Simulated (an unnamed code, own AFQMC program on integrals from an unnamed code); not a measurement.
# CuCl (triplet): quantum Monte Carlo beside coupled cluster, def2-SVP

Aim: compute CuCl (triplet) with auxiliary-field quantum Monte Carlo on the same integrals as coupled cluster, and set the energies side by side.

Program: unnamed code, Gaussian basis, and an in-house AFQMC program on its integrals; all values are calculated. Level of theory: def2-SVP, frozen cores. These are calculated values, not measurements.

Plan: PBE (unrestricted); CCSD(T) on UHF; r2SCAN (unrestricted); PBE0 (unrestricted); B3LYP (unrestricted); CCSDT(Q) on UHF; CCSD(T) on UHF; wB97M-V (unrestricted); B2PLYP (unrestricted); CCSD(T) on UHF; PBE (unrestricted); r2SCAN (unrestricted); PBE0 (unrestricted); B3LYP (unrestricted); wB97M-V (unrestricted); B2PLYP (unrestricted); Phaseless AFQMC, CISD trial on UHF.

1 further run of the same task is left out (it didn't finish).

### Step 1. The system

The geometry is a PBE0/def2-TZVP stationary point (not a proven minimum).

2 atoms, charge 0, spin multiplicity 3.

Atoms are counted from 1 here; the program's logs count them from 0.

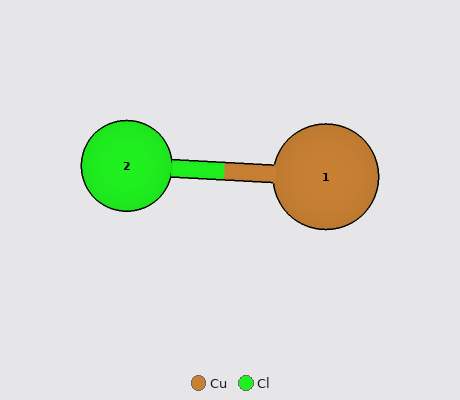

The structure; copper orange, chlorine green; atoms are numbered from 1 in the order of the file.

### Step 2. PBE (unrestricted)

in.yaml

```yaml
crystal:
  periodic: [false, false, false]
  atoms:
    - {symbol: Cu, position_ang: [0.000000, 0.000000, 0.000000]}
    - {symbol: Cl, position_ang: [0.000000, 0.000000, 2.140600]}
basis:
  gaussian: {orbitals: def2-SVP}
magnetization: {spin_polarized: true, initial_magnetization: 2}
hamiltonian: {xc: {name: PBE}}
output: {orbitals: {seedname: orbitals}}
```

Started as:

```bash
$ dft run in.yaml --threads 1 --pin off --events-out ev --progress --plain --max-ram 5632MiB --backend cpu
```

Output:

```text
Functional definition: PBE
  name "PBE"
  cite "Perdew, Burke & Ernzerhof, Phys. Rev. Lett. 77, 3865 (1996) doi:10.1103/PhysRevLett.77.3865"
  parent pbe
  parameter kappa = 0.804
  parameter beta = 0.06672455060314922
  exchange = pbe_x(kappa = kappa, mu = beta*pi^2/3)
  correlation = pbe_c(beta = beta)
579 factors; their error is unknown
mean field evaluation 1: about -57137.7143 eV, gradient 2.2e1 eV
mean field evaluation 2: about -57096.6878 eV, gradient 1.1e2 eV
mean field evaluation 4: about -57138.1114 eV, gradient 1.6e1 eV
mean field evaluation 8: about -57139.5130 eV, gradient 5.5e0 eV
mean field evaluation 16: about -57139.5578 eV, gradient 2.0e-5 eV
mean field evaluation 32: about -57138.0076 eV, gradient 1.2e0 eV
mean field evaluation 64: about -57139.5578 eV, gradient 5.5e-6 eV
mean field evaluation 96: about -57137.8989 eV, gradient 8.7e0 eV
mean field evaluation 128: about -57139.4384 eV, gradient 2.8e0 eV
mean field -57139.55783936 eV, -2099.8400200132 hartree, gradient 1.3e-6 eV, S^2 2.001317; 14 other end points of the search recorded, 0 dependent functions left out
reference -57139.55788697 eV, -2099.8400217627 hartree; 24, 22 occupied and 25, 27 virtual orbitals, 579 factors
Total energy: -57139.55788697 eV, -2099.8400217627 hartree
```

Wall time 8.5 s (1 thread of AMD EPYC 7R13 (Zen 3), shared host); peak memory 1.6 GiB.

From the report: ⟨S²⟩ of the determinant 2.001 (pure triplet: 2.00).

### Step 3. CCSD(T) on UHF

in.yaml, as its differences from that of step 2:

```diff
@@ -8,3 +8,2 @@
 magnetization: {spin_polarized: true, initial_magnetization: 2}
-hamiltonian: {xc: {name: PBE}}
-output: {orbitals: {seedname: orbitals}}
+correlation: {method: ccsd_t, electrons: outside_noble_gas, hamiltonian_folder: ham}
```

Started as:

```bash
$ dft run in.yaml --threads 1 --pin off --events-out ev --progress --plain --max-ram 16896MiB --backend cuda --devices 0, --max-vram 18GiB
```

Output, cut to the lines that bear on the results:

```text
Functional definition: HF
  name "HF"
  cite "Fock, Z. Phys. 61, 126 (1930) doi:10.1007/BF01340294"
  parent pbe
[...]
508 factors; integrals over basis functions are off by at most 9.7e-4 eV
[...]
mean field -57091.68423361 eV, -2098.0806974516 hartree, gradient 1.7e-6 eV, S^2 2.003430; 22 other end points of the search recorded, 0 dependent functions left out
determinant -57091.68423361 eV, -2098.0806974516 hartree, with singles and doubles -57101.05764710 eV, -2098.4251640441 hartree
determinant -57091.48167050 eV, -2098.0732533947 hartree, with singles and doubles -57100.83413864 eV, -2098.4169502596 hartree
determinant -57091.25258788 eV, -2098.0648347637 hartree, with singles and doubles -57100.47687839 eV, -2098.4038211874 hartree
determinant -57087.13426546 eV, -2097.9134892063 hartree, with singles and doubles -57096.61531782 eV, -2098.2619114540 hartree
determinant -57087.12696651 eV, -2097.9132209748 hartree, with singles and doubles -57096.58672181 eV, -2098.2608605701 hartree
determinant -57086.97929015 eV, -2097.9077939687 hartree, with singles and doubles -57096.38782339 eV, -2098.2535511880 hartree
determinant -57091.68423361 eV, -2098.0806974516 hartree, with singles and doubles -57101.07045811 eV, -2098.4256348400 hartree
determinant -57091.48167050 eV, -2098.0732533947 hartree, with singles and doubles -57100.86307626 eV, -2098.4180136976 hartree
14 core orbitals not correlated: weight in the atoms' cores, before any rotation towards them, 1.000 or more for the frozen orbitals, at most 0.000 for the correlated occupied ones
reference -57091.68423361 eV, -2098.0806974516 hartree; 10, 8 occupied and 25, 27 virtual orbitals, 508 factors
second order -9.11013008 eV of doubles, -0.00000000 eV of singles
cycle   1  -9.38622382 eV  change    6.9e-7 eV  update   2.5e-6
perturbative correction -0.27425678 eV, -0.0100787507 hartree
Total energy: -57101.34471420 eV, -2098.4357135654 hartree
```

Run time: 24 s. Hardware: 1 × NVIDIA H100 80GB HBM3 with 1 thread of AMD EPYC 7R13 (Zen 3), shared host; peak host memory 1.6 GiB.

From the report: ⟨S²⟩ of the determinant 2.003 (pure triplet: 2.00); correlation -9.6605 eV; T1 0.033; largest double amplitude 0.03.

This run also writes the integrals to the folder ham.

### Step 4. r2SCAN (unrestricted)

in.yaml, as its differences from that of step 3:

```diff
@@ -8,2 +8,2 @@
 magnetization: {spin_polarized: true, initial_magnetization: 2}
-correlation: {method: ccsd_t, electrons: outside_noble_gas, hamiltonian_folder: ham}
+hamiltonian: {xc: {name: r2SCAN}}
```

Started as:

```bash
$ dft run in.yaml --threads 1 --pin off --events-out ev --progress --plain --max-ram 5632MiB --backend cpu
```

Output, cut to the lines that bear on the results:

```text
Functional definition: r2SCAN
  name "r2SCAN"
  cite "Furness, Kaplan, Ning, Perdew & Sun, J. Phys. Chem. Lett. 11, 8208 (2020) doi:10.1021/acs.jpclett.0c02405"
  cite "Furness, Kaplan, Ning, Perdew & Sun, J. Phys. Chem. Lett. 11, 9248 (2020) doi:10.1021/acs.jpclett.0c03077"
  parent r2scan
[...]
579 factors; their error is unknown
[...]
mean field -57150.47551875 eV, -2100.2412373304 hartree, gradient 6.2e-6 eV, S^2 2.002607; 16 other end points of the search recorded, 0 dependent functions left out
reference -57150.47554535 eV, -2100.2412383078 hartree; 24, 22 occupied and 25, 27 virtual orbitals, 579 factors
Total energy: -57150.47554535 eV, -2100.2412383078 hartree
```

Wall time 20 s (1 thread of AMD EPYC 7R13 (Zen 3), shared host); peak memory 1.6 GiB.

From the report: ⟨S²⟩ of the determinant 2.003 (pure triplet: 2.00).

### Step 5. PBE0 (unrestricted)

in.yaml, as its differences from that of step 4:

```diff
@@ -8,2 +8,3 @@
 magnetization: {spin_polarized: true, initial_magnetization: 2}
-hamiltonian: {xc: {name: r2SCAN}}
+hamiltonian: {xc: {name: PBE0}}
+output: {orbitals: {seedname: orbitals}}
```

Same command.

Output, cut to the lines that bear on the results:

```text
Functional definition: PBE0
  name "PBE0"
  cite "Adamo & Barone, J. Chem. Phys. 110, 6158 (1999) doi:10.1063/1.478522"
  cite "Perdew, Burke & Ernzerhof, Phys. Rev. Lett. 77, 3865 (1996) doi:10.1103/PhysRevLett.77.3865"
  parent pbe
[...]
508 factors; integrals over basis functions are off by at most 9.7e-4 eV
[...]
mean field -57140.72079188 eV, -2099.8827577299 hartree, gradient 8.3e-6 eV, S^2 2.002619; 3 other end points of the search recorded, 0 dependent functions left out
reference -57140.72082676 eV, -2099.8827590116 hartree; 24, 22 occupied and 25, 27 virtual orbitals, 508 factors
Total energy: -57140.72082676 eV, -2099.8827590116 hartree
```

Wall time 8 s (1 thread of AMD EPYC 7R13 (Zen 3), shared host); peak memory 1.6 GiB.

From the report: ⟨S²⟩ of the determinant 2.003 (pure triplet: 2.00).

### Step 6. B3LYP (unrestricted)

in.yaml, as its differences from that of step 5:

```diff
@@ -8,3 +8,2 @@
 magnetization: {spin_polarized: true, initial_magnetization: 2}
-hamiltonian: {xc: {name: PBE0}}
-output: {orbitals: {seedname: orbitals}}
+hamiltonian: {xc: {name: B3LYP}}
```

Same command.

Output, cut to the lines that bear on the results:

```text
Functional definition: B3LYP
  name "B3LYP"
  cite "Stephens, Devlin, Chabalowski & Frisch, J. Phys. Chem. 98, 11623 (1994) doi:10.1021/j100096a001"
  cite "Becke, Phys. Rev. A 38, 3098 (1988) doi:10.1103/PhysRevA.38.3098"
  cite "Lee, Yang & Parr, Phys. Rev. B 37, 785 (1988) doi:10.1103/PhysRevB.37.785"
  cite "Vosko, Wilk & Nusair, Can. J. Phys. 58, 1200 (1980) doi:10.1139/p80-159"
[...]
508 factors; integrals over basis functions are off by at most 9.7e-4 eV
[...]
mean field -57153.10745237 eV, -2100.3379591070 hartree, gradient 2.4e-6 eV, S^2 2.002227; 8 other end points of the search recorded, 0 dependent functions left out
reference -57153.10765463 eV, -2100.3379665401 hartree; 24, 22 occupied and 25, 27 virtual orbitals, 508 factors
Total energy: -57153.10765463 eV, -2100.3379665401 hartree
```

Run time: 8.5 s. Hardware: 1 thread of AMD EPYC 7R13 (Zen 3), shared host; peak memory 1.6 GiB.

From the report: ⟨S²⟩ of the determinant 2.002 (pure triplet: 2.00).

### Step 7. CCSDT(Q) on UHF

in.yaml, as its differences from that of step 6:

```diff
@@ -8,2 +8,2 @@
 magnetization: {spin_polarized: true, initial_magnetization: 2}
-hamiltonian: {xc: {name: B3LYP}}
+correlation: {method: ccsdt_q, electrons: outside_noble_gas}
```

Started as:

```bash
$ dft run in.yaml --threads 1 --pin off --events-out ev --progress --plain --max-ram 16896MiB --backend cuda --devices 0, --max-vram 18GiB
```

Output, cut to the lines that bear on the results:

```text
Functional definition: HF
  name "HF"
  cite "Fock, Z. Phys. 61, 126 (1930) doi:10.1007/BF01340294"
  parent pbe
[...]
838 factors; integrals over basis functions are off by at most 2.4e-7 eV
[...]
mean field -57091.68448159 eV, -2098.0807065648 hartree, gradient 2.4e-6 eV, S^2 2.003430; 21 other end points of the search recorded, 0 dependent functions left out
determinant -57091.68448159 eV, -2098.0807065648 hartree, with singles and doubles -57101.05792207 eV, -2098.4251741490 hartree
determinant -57091.48191656 eV, -2098.0732624371 hartree, with singles and doubles -57100.83441003 eV, -2098.4169602329 hartree
determinant -57091.25282375 eV, -2098.0648434319 hartree, with singles and doubles -57100.47713674 eV, -2098.4038306817 hartree
determinant -57087.13446667 eV, -2097.9134966007 hartree, with singles and doubles -57096.61554968 eV, -2098.2619199746 hartree
determinant -57087.12716887 eV, -2097.9132284114 hartree, with singles and doubles -57096.58695674 eV, -2098.2608692035 hartree
determinant -57086.97949734 eV, -2097.9078015826 hartree, with singles and doubles -57096.38806164 eV, -2098.2535599435 hartree
determinant -57091.68448159 eV, -2098.0807065648 hartree, with singles and doubles -57101.07073408 eV, -2098.4256449815 hartree
determinant -57091.48191656 eV, -2098.0732624371 hartree, with singles and doubles -57100.86334913 eV, -2098.4180237253 hartree
14 core orbitals not correlated: weight in the atoms' cores, before any rotation towards them, 1.000 or more for the frozen orbitals, at most 0.000 for the correlated occupied ones
reference -57091.68448159 eV, -2098.0807065648 hartree; 10, 8 occupied and 25, 27 virtual orbitals, 838 factors
second order -9.11015452 eV of doubles, -0.00000000 eV of singles
cycle   1  -9.00778348 eV  change    1.0e-1 eV  update   8.9e-2
[...]
cycle  21  -9.66983983 eV  change   -7.4e-7 eV  update   1.3e-6
perturbative correction 0.00106609 eV, 0.0000391780 hartree
Total energy: -57101.35325533 eV, -2098.4360274460 hartree
```

It took 31 s on 1 × NVIDIA H100 80GB HBM3 with 1 thread of AMD EPYC 7R13 (Zen 3), shared host; peak host memory 1.6 GiB.

From the report: ⟨S²⟩ of the determinant 2.003 (pure triplet: 2.00); correlation -9.6688 eV; T1 0.038; largest double amplitude 0.05.

### Step 8. CCSD(T) on UHF

in.yaml

```yaml
crystal:
  periodic: [false, false, false]
  atoms:
    - {symbol: Cu, position_ang: [0.000000, 0.000000, 0.000000]}
    - {symbol: Cl, position_ang: [0.000000, 0.000000, 2.140600]}
basis:
  gaussian: {orbitals: def2-TZVPP}
magnetization: {spin_polarized: true, initial_magnetization: 2}
correlation: {method: ccsd_t, electrons: outside_noble_gas}
```

Launched as before.

Output, cut to the lines that bear on the results:

```text
Functional definition: HF
  name "HF"
  cite "Fock, Z. Phys. 61, 126 (1930) doi:10.1007/BF01340294"
  parent pbe
[...]
701 factors; integrals over basis functions are off by at most 1.4e-3 eV
[...]
mean field -57102.58468313 eV, -2098.4812815829 hartree, gradient 4.3e-6 eV, S^2 2.003928; 18 other end points of the search recorded, 0 dependent functions left out
determinant -57102.58468313 eV, -2098.4812815829 hartree, with singles and doubles -57118.01355998 eV, -2099.0482823490 hartree
determinant -57102.37550283 eV, -2098.4735943486 hartree, with singles and doubles -57117.77010409 eV, -2099.0393355103 hartree
determinant -57102.12597855 eV, -2098.4644245006 hartree, with singles and doubles -57117.44852200 eV, -2099.0275175863 hartree
determinant -57098.26518754 eV, -2098.3225430478 hartree, with singles and doubles -57113.63749938 eV, -2098.8874650883 hartree
determinant -57098.11421635 eV, -2098.3169949590 hartree, with singles and doubles -57113.40253957 eV, -2098.8788304744 hartree
determinant -57098.01620419 eV, -2098.3133930785 hartree, with singles and doubles -57113.40607046 eV, -2098.8789602325 hartree
determinant -57102.58468313 eV, -2098.4812815829 hartree, with singles and doubles -57117.95813568 eV, -2099.0462455435 hartree
determinant -57102.37550283 eV, -2098.4735943486 hartree, with singles and doubles -57117.73493014 eV, -2099.0380428914 hartree
14 core orbitals not correlated: weight in the atoms' cores, before any rotation towards them, 1.000 or more for the frozen orbitals, at most 0.000 for the correlated occupied ones
reference -57102.58468313 eV, -2098.4812815829 hartree; 10, 8 occupied and 82, 84 virtual orbitals, 701 factors
second order -15.52006229 eV of doubles, -0.00000000 eV of singles
cycle   1  -15.37345647 eV  change   -3.9e-6 eV  update   4.8e-6
perturbative correction -0.53918199 eV, -0.0198145727 hartree
Total energy: -57118.49732159 eV, -2099.0660602606 hartree
```

It took 24 s on 1 × NVIDIA H100 80GB HBM3 with 1 thread of AMD EPYC 7R13 (Zen 3), shared host; peak host memory 1.6 GiB.

From the report: ⟨S²⟩ of the determinant 2.004 (pure triplet: 2.00); correlation -15.9126 eV; T1 0.034; largest double amplitude 0.04.

### Step 9. wB97M-V (unrestricted)

in.yaml

```yaml
crystal:
  periodic: [false, false, false]
  atoms:
    - {symbol: Cu, position_ang: [0.000000, 0.000000, 0.000000]}
    - {symbol: Cl, position_ang: [0.000000, 0.000000, 2.140600]}
basis:
  gaussian: {orbitals: def2-SVP}
magnetization: {spin_polarized: true, initial_magnetization: 2}
hamiltonian: {xc: {name: wB97M-V}}
output: {orbitals: {seedname: orbitals}}
```

Started as:

```bash
$ dft run in.yaml --threads 1 --pin off --events-out ev --progress --plain --max-ram 5632MiB --backend cpu
```

Output, cut to the lines that bear on the results:

```text
Functional definition: wB97M-V
  name "wB97M-V"
  cite "Mardirossian & Head-Gordon, J. Chem. Phys. 144, 214110 (2016) doi:10.1063/1.4952647"
  cite "Becke, J. Chem. Phys. 107, 8554 (1997) doi:10.1063/1.475007"
  cite "Vydrov & Van Voorhis, J. Chem. Phys. 133, 244103 (2010) doi:10.1063/1.3521275"
  # Of w^i u^j: cxij and so on, Table III.
[...]
  gx(w, u) = 1 - cx + cx01*u + cx10*w
  gss(w, u) = css00 + css04*u^4 + css10*w + css20*w^2 + css43*w^4*u^3
  gos(w, u) = cos00 + cos10*w + (cos20 + cos21*u)*w^2 + (cos60 + cos61*u)*w^6
[...]
      + integral(e_c_pw_mod_opposite_spin*gos(b97_w_opposite, b97_u_opposite)) + vv10(b, c)
508 factors; integrals over basis functions are off by at most 9.7e-4 eV
86 factors; integrals over basis functions are off by at most 1.2e-4 eV
[...]
mean field -57148.27410641 eV, -2100.1603369189 hartree, gradient 1.8e-6 eV, S^2 2.002203; 3 other end points of the search recorded, 0 dependent functions left out
reference -57148.27415266 eV, -2100.1603386187 hartree; 24, 22 occupied and 25, 27 virtual orbitals, 508 factors
Total energy: -57148.27415266 eV, -2100.1603386187 hartree
```

Run time: 36 s. Hardware: 1 thread of AMD EPYC 7R13 (Zen 3), shared host; peak memory 1.6 GiB.

From the report: ⟨S²⟩ of the determinant 2.002 (pure triplet: 2.00).

### Step 10. B2PLYP (unrestricted)

in.yaml, as its differences from that of step 9:

```diff
@@ -8,3 +8,3 @@
 magnetization: {spin_polarized: true, initial_magnetization: 2}
-hamiltonian: {xc: {name: wB97M-V}}
-output: {orbitals: {seedname: orbitals}}
+hamiltonian: {xc: {name: B2PLYP}}
+correlation: {electrons: outside_noble_gas}
```

Same command.

Output, cut to the lines that bear on the results:

```text
Functional definition: B2PLYP
  name "B2PLYP"
  cite "Grimme, J. Chem. Phys. 124, 034108 (2006) doi:10.1063/1.2148954"
  cite "Becke, Phys. Rev. A 38, 3098 (1988) doi:10.1103/PhysRevA.38.3098"
  cite "Lee, Yang & Parr, Phys. Rev. B 37, 785 (1988) doi:10.1103/PhysRevB.37.785"
[...]
508 factors; integrals over basis functions are off by at most 9.7e-4 eV
[...]
mean field -57134.92744838 eV, -2099.6698562831 hartree, gradient 3.1e-6 eV, S^2 2.002774; 9 other end points of the search recorded, 0 dependent functions left out
14 core orbitals not correlated: weight in the atoms' cores, before any rotation towards them, 1.000 or more for the frozen orbitals, at most 0.000 for the correlated occupied ones
reference -57134.92757587 eV, -2099.6698609682 hartree; 10, 8 occupied and 25, 27 virtual orbitals, 508 factors
second order -11.43712838 eV of doubles, -0.00000000 eV of singles
Total energy: -57138.01560053 eV, -2099.7833437814 hartree
```

Wall time 13 s (1 thread of AMD EPYC 7R13 (Zen 3), shared host); peak memory 1.6 GiB.

From the report: ⟨S²⟩ of the determinant 2.003 (pure triplet: 2.00).

### Step 11. CCSD(T) on UHF

in.yaml

```yaml
crystal:
  periodic: [false, false, false]
  atoms:
    - {symbol: Cu, position_ang: [0.000000, 0.000000, 0.000000]}
    - {symbol: Cl, position_ang: [0.000000, 0.000000, 2.140600]}
basis:
  gaussian: {orbitals: "def2-QZVPP.json"}
magnetization: {spin_polarized: true, initial_magnetization: 2}
correlation: {method: ccsd_t, electrons: outside_noble_gas}
```

Started as:

```bash
$ dft run in.yaml --threads 1 --pin off --events-out ev --progress --plain --max-ram 16896MiB --backend cuda --devices 0, --max-vram 18GiB
```

Output, cut to the lines that bear on the results:

```text
Functional definition: HF
  name "HF"
  cite "Fock, Z. Phys. 61, 126 (1930) doi:10.1007/BF01340294"
  parent pbe
[...]
1109 factors; integrals over basis functions are off by at most 1.4e-3 eV
[...]
mean field -57104.12603704 eV, -2098.5379252946 hartree, gradient 2.2e-6 eV, S^2 2.004078; 15 other end points of the search recorded, 0 dependent functions left out
determinant -57104.12603704 eV, -2098.5379252946 hartree, with singles and doubles -57120.77738520 eV, -2099.1498510526 hartree
determinant -57103.91647764 eV, -2098.5302241286 hartree, with singles and doubles -57120.54314007 eV, -2099.1412427027 hartree
determinant -57103.66420522 eV, -2098.5209532879 hartree, with singles and doubles -57120.23199211 eV, -2099.1298082264 hartree
determinant -57097.02692855 eV, -2098.2770378693 hartree, with singles and doubles -57113.68955184 eV, -2098.8893779811 hartree
determinant -57096.91069933 eV, -2098.2727665242 hartree, with singles and doubles -57113.23372813 eV, -2098.8726267686 hartree
determinant -57104.12603704 eV, -2098.5379252946 hartree, with singles and doubles -57120.69980230 eV, -2099.1469999334 hartree
determinant -57103.91647764 eV, -2098.5302241286 hartree, with singles and doubles -57120.47294151 eV, -2099.1386629533 hartree
determinant -57103.66420522 eV, -2098.5209532879 hartree, with singles and doubles -57120.10336466 eV, -2099.1250812548 hartree
14 core orbitals not correlated: weight in the atoms' cores, before any rotation towards them, 1.000 or more for the frozen orbitals, at most 0.000 for the correlated occupied ones
reference -57104.12603704 eV, -2098.5379252946 hartree; 10, 8 occupied and 146, 148 virtual orbitals, 1109 factors
second order -16.81012704 eV of doubles, -0.00000000 eV of singles
cycle   1  -16.57376498 eV  change    2.7e-7 eV  update   4.8e-6
perturbative correction -0.66901290 eV, -0.0245857706 hartree
Total energy: -57121.36881493 eV, -2099.1715856942 hartree
```

Wall time 23 s (1 × NVIDIA H100 80GB HBM3 with 1 thread of AMD EPYC 7R13 (Zen 3), shared host); peak host memory 1.6 GiB.

From the report: ⟨S²⟩ of the determinant 2.004 (pure triplet: 2.00); correlation -17.2428 eV; T1 0.034; largest double amplitude 0.03.

### Step 12. PBE (unrestricted)

in.yaml

```yaml
crystal:
  periodic: [false, false, false]
  atoms:
    - {symbol: Cu, position_ang: [0.000000, 0.000000, 0.000000]}
    - {symbol: Cl, position_ang: [0.000000, 0.000000, 2.140600]}
basis:
  gaussian: {orbitals: def2-TZVP}
magnetization: {spin_polarized: true, initial_magnetization: 2}
hamiltonian: {xc: {name: PBE}}
output: {orbitals: {seedname: orbitals}}
```

Started as:

```bash
$ dft run in.yaml --threads 1 --pin off --events-out ev --progress --plain --max-ram 5632MiB --backend cpu
```

Output, cut to the lines that bear on the results:

```text
Functional definition: PBE
  name "PBE"
  cite "Perdew, Burke & Ernzerhof, Phys. Rev. Lett. 77, 3865 (1996) doi:10.1103/PhysRevLett.77.3865"
  parent pbe
[...]
709 factors; their error is unknown
[...]
mean field -57150.82408825 eV, -2100.2540470233 hartree, gradient 9.3e-6 eV, S^2 2.002200; 15 other end points of the search recorded, 0 dependent functions left out
reference -57150.82413141 eV, -2100.2540486094 hartree; 24, 22 occupied and 58, 60 virtual orbitals, 709 factors
Total energy: -57150.82413141 eV, -2100.2540486094 hartree
```

Wall time 18 s (1 thread of AMD EPYC 7R13 (Zen 3), shared host); peak memory 1.6 GiB.

From the report: ⟨S²⟩ of the determinant 2.002 (pure triplet: 2.00).

[end of part 1 of 2]
